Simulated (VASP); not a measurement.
# Electron bands of Bi₂Te₃, by element

Tellurobismuthite (Bi₂Te₃), trigonal, space group R3̄m (No. 166), a = 4.386 Å and c = 30.497 Å. Calculated in VASP with the TB-mBJ functional (4 × 4 × 4 k-points). The size of the dots shows how much of each state lies on each element, as shares of the weight projected on atoms.

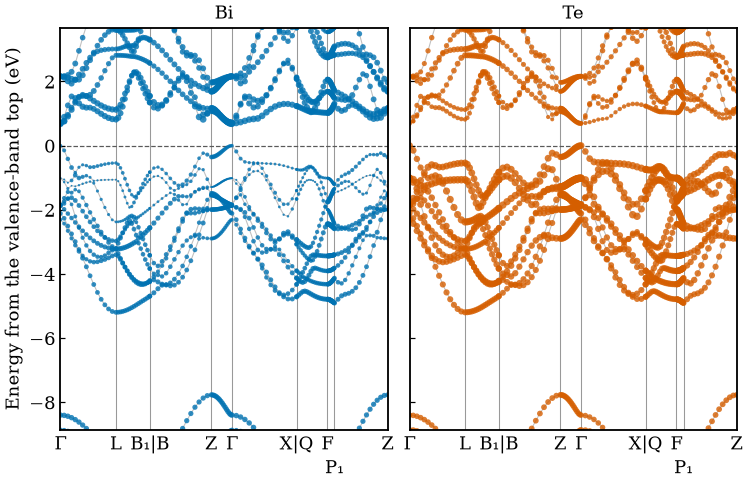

At the valence-band top, at Γ, 79 % of the weight lies on Te and 21 % on Bi. At the conduction-band bottom, at Γ, 69 % of the weight lies on Bi and 31 % on Te. Both band edges lie at Γ on this path. The smallest gap on the path, 0.68 eV, is a vertical one to within 0.01 eV. The run leaves out spin–orbit coupling, which for Bi and Te splits and shifts bands noticeably.

Run time: 10 min on 8 MPI ranks of AMD EPYC 7R43 (Zen 3), shared host (VASP, SCF and bands, TB-mBJ, Bi2Te3, 5 atoms, k-mesh 4×4×4, cutoff 400 eV).
